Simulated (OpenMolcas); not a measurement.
Run report: Ni²⁺, multiconfigurational calculation

- system: Ni²⁺, among 2 point charges of −2.5 e at 2.2 Å, linear (D∞h), whose field is part of the energies.
- method: state-averaged SS-CASPT2, IPEA shift 0.25, imaginary shift 0.1 hartree, closed shells 3s 3p correlated, active space 8 electrons in the shell 3d, basis ANO-RCC-VDZP, DKH2 scalar Hamiltonian, spin-orbit coupling by RASSI with atomic mean-field integrals (OpenMolcas)

**Input file**
```
&GATEWAY
Coord
1

Ni 0.0 0.0 0.0
Basis=ANO-RCC-VDZP
Group=XYZ
NoMove
AngMom=0.0 0.0 0.0
AMFI
XField
1 Angstrom 0
0.000000 0.000000 2.200000 -2.500000
&SEWARD
&RASSCF
FileOrb=start.orb
Symmetry=1
Spin=3
nActEl=8 0 0
Inactive=3 6
Ras2=5 0
CIRoot=10 10 1
SDav=10
CIMx=300
Iter=120 100
PrWF=0.3
OrbListing=Nothing
MaxOrb=0
>>> COPY $Project.JobIph JOB001
&RASSCF
FileOrb=start.orb
Symmetry=1
Spin=1
nActEl=8 0 0
Inactive=3 6
Ras2=5 0
CIRoot=15 15 1
SDav=15
CIMx=300
Iter=120 100
PrWF=0.3
OrbListing=Nothing
MaxOrb=0
>>> COPY $Project.JobIph JOB002
&RASSI
NrOfJobIphs=2 10 15
1 2 3 4 5 6 7 8 9 10
1 2 3 4 5 6 7 8 9 10 11 12 13 14 15
IphNames
JOB001
JOB002
EJob
SpinOrbit
DIPRint=1.0
SOCoupling=1000.0
Subsets=2
Property=9
'ANGMOM' 1 'ANGMOM' 2 'ANGMOM' 3 'MLTPL  1' 1 'MLTPL  1' 2 'MLTPL  1' 3
'AMFI' 1 'AMFI' 2 'AMFI' 3
SOProperty=3
'ANGMOM' 1 'ANGMOM' 2 'ANGMOM' 3
>>> COPY JOB001 $Project.JobIph
&CASPT2
Multistate=10 1 2 3 4 5 6 7 8 9 10
NoMult
Frozen=2 3
IPEA=0.25
Imaginary=0.1
MaxIter=60
WThr=0.0 0.3 0.05
PrWF=0.5
NoMix
>>> COPY JOB002 $Project.JobIph
&CASPT2
Multistate=15 1 2 3 4 5 6 7 8 9 10 11 12 13 14 15
NoMult
Frozen=2 3
IPEA=0.25
Imaginary=0.1
MaxIter=60
WThr=0.0 0.3 0.05
PrWF=0.5
NoMix
```

The file start.orb holds starting orbitals from an earlier step. A driver script formed the levels outside the program, from RASSI's spin-orbit matrix and the CASPT2 energies (for multi-state variants, the effective Hamiltonian), averaged over the components of each term or state. The log and the time are those of the CASPT2 step.

Hardware: 1 thread of Arm Neoverse V1, 112 GiB of memory available, shared host.

Run as:
```bash
OMP_NUM_THREADS=1 MOLCAS_MEM=1689 MOLCAS_PROJECT=a pymolcas a.inp > a.log  # once for each step of the input, in one work folder
```

**The program's output (extracts)**
```
--- CASPT2 ---
Orbital specifications:
      -----------------------

      Symmetry species                           1   2
                                                ag  au
      Frozen orbitals                            2   3
      Inactive orbitals                          1   3
      Active orbitals                            5   0
      Secondary orbitals                         7  13
      Deleted orbitals                           0   0
      Number of basis functions                 15  19
Type of calculation                        SS-CASPT2
      Fock operator                              state-specific
      IPEA shift                                 0.25
      Real shift                                 0.00
      Imaginary shift                            0.10
      The input orbitals will be transformed to quasi-canonical
Reference energy:       -1520.6186123260
      E2 (Non-variational):      -0.4710501992
      Shift correction:          -0.0001422488
      E2 (Variational):          -0.4711924480
      Total energy:           -1521.0898047740
      Residual norm:              0.0000004509
      Reference weight:           0.93215
      Contributions to the CASPT2 correlation energy
      Active & Virtual Only:         -0.2367995232
      One Inactive Excited:          -0.1797070187
      Two Inactive Excited:          -0.0545436573
Reference energy:       -1520.6167834352
      E2 (Non-variational):      -0.4714099375
      Shift correction:          -0.0001586569
      E2 (Variational):          -0.4715685945
      Total energy:           -1521.0883520296
      Residual norm:              0.0000005759
      Reference weight:           0.93151
      Contributions to the CASPT2 correlation energy
      Active & Virtual Only:         -0.2367764183
      One Inactive Excited:          -0.1798717111
      Two Inactive Excited:          -0.0547618082
::    CASPT2 Root  1     Total energy:  -1521.08980477
::    CASPT2 Root  2     Total energy:  -1521.08835203
::    CASPT2 Root  3     Total energy:  -1521.08835203
::    CASPT2 Root  4     Total energy:  -1521.06773571
::    CASPT2 Root  5     Total energy:  -1521.06773567
::    CASPT2 Root  6     Total energy:  -1521.06395290
::    CASPT2 Root  7     Total energy:  -1521.06396055
::    CASPT2 Root  8     Total energy:  -1521.00857420
::    CASPT2 Root  9     Total energy:  -1521.00857422
::    CASPT2 Root 10     Total energy:  -1520.95463960
--- CASPT2 ---
Orbital specifications:
      -----------------------

      Symmetry species                           1   2
                                                ag  au
      Frozen orbitals                            2   3
      Inactive orbitals                          1   3
      Active orbitals                            5   0
      Secondary orbitals                         7  13
      Deleted orbitals                           0   0
      Number of basis functions                 15  19
Type of calculation                        SS-CASPT2
      Fock operator                              state-specific
      IPEA shift                                 0.25
      Real shift                                 0.00
      Imaginary shift                            0.10
      The input orbitals will be transformed to quasi-canonical
Reference energy:       -1520.5439778443
      E2 (Non-variational):      -0.4863203610
      Shift correction:          -0.0001621582
      E2 (Variational):          -0.4864825192
      Total energy:           -1521.0304603634
      Residual norm:              0.0000002794
      Reference weight:           0.92853
      Contributions to the CASPT2 correlation energy
      Active & Virtual Only:         -0.2433608574
      One Inactive Excited:          -0.1818753301
      Two Inactive Excited:          -0.0610841735
Reference energy:       -1520.5439778443
      E2 (Non-variational):      -0.4863202929
      Shift correction:          -0.0001621583
      E2 (Variational):          -0.4864824512
      Total energy:           -1521.0304602955
      Residual norm:              0.0000002794
      Reference weight:           0.92853
      Contributions to the CASPT2 correlation energy
      Active & Virtual Only:         -0.2433608354
      One Inactive Excited:          -0.1818752841
      Two Inactive Excited:          -0.0610841733
::    CASPT2 Root  1     Total energy:  -1521.03046036
::    CASPT2 Root  2     Total energy:  -1521.03046030
::    CASPT2 Root  3     Total energy:  -1521.01283209
::    CASPT2 Root  4     Total energy:  -1521.01799111
::    CASPT2 Root  5     Total energy:  -1521.01799111
::    CASPT2 Root  6     Total energy:  -1520.99143136
::    CASPT2 Root  7     Total energy:  -1520.98894400
::    CASPT2 Root  8     Total energy:  -1520.98894400
::    CASPT2 Root  9     Total energy:  -1520.98093853
::    CASPT2 Root 10     Total energy:  -1520.98093861
::    CASPT2 Root 11     Total energy:  -1520.95995912
::    CASPT2 Root 12     Total energy:  -1520.95995940
::    CASPT2 Root 13     Total energy:  -1520.91992456
::    CASPT2 Root 14     Total energy:  -1520.91982702
::    CASPT2 Root 15     Total energy:  -1520.82951758
```

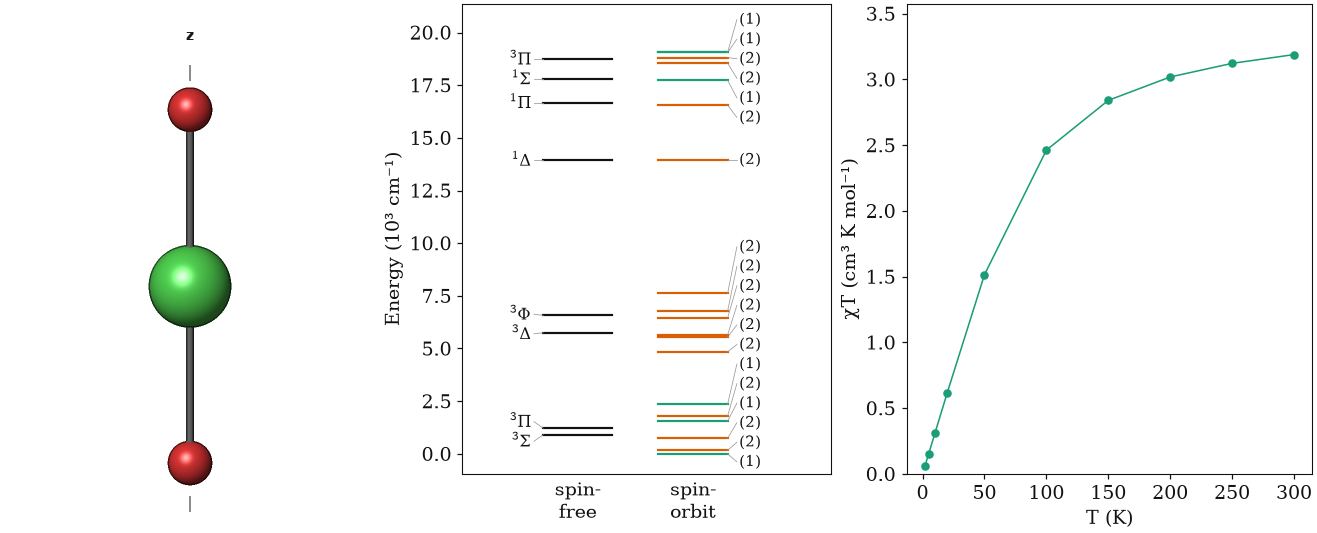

**Figure 1.** Ni²⁺ (3d⁸) among 2 point charges of −2.5 e at 2.2 Å, arranged as: linear (D∞h), with its levels and susceptibility. Labels give the representation in O, Td, D4 or D3 as the site allows (double group for half-integer spin) where it could be assigned and, in brackets, the degeneracy; spin-free states, where drawn, share the zero of the spin-orbit levels. Powder susceptibility by Van Vleck's formula. The ground level is non-degenerate, 100 % from states of spin multiplicity 3. The next level lies at 164 cm⁻¹. The lowest spin-free state is ³Σ, from the free-ion F term; of the same spin there follow at 319 cm⁻¹ (³Π), 4,840 cm⁻¹ (³Δ) and 5,670 cm⁻¹ (³Φ) above it. χT is 0.0619 cm³ K mol⁻¹ at 2 K and 3.19 at 300 K, an effective moment of 5.05 μB.

**Key numbers**

- outcome: converged
- energy of the lowest spin-free term: −1521.08980 hartree
- energy of the lowest spin-orbit level: −1521.09392 hartree
- CASPT2 correlation energy: −0.4712 hartree
- largest spread among components of a term: 21.4 cm⁻¹
- lowest reference weight: 0.924
- wall time: 1.8 s

**Remarks**

Caveats: point charges lack covalency, field too small at true ligand charges.
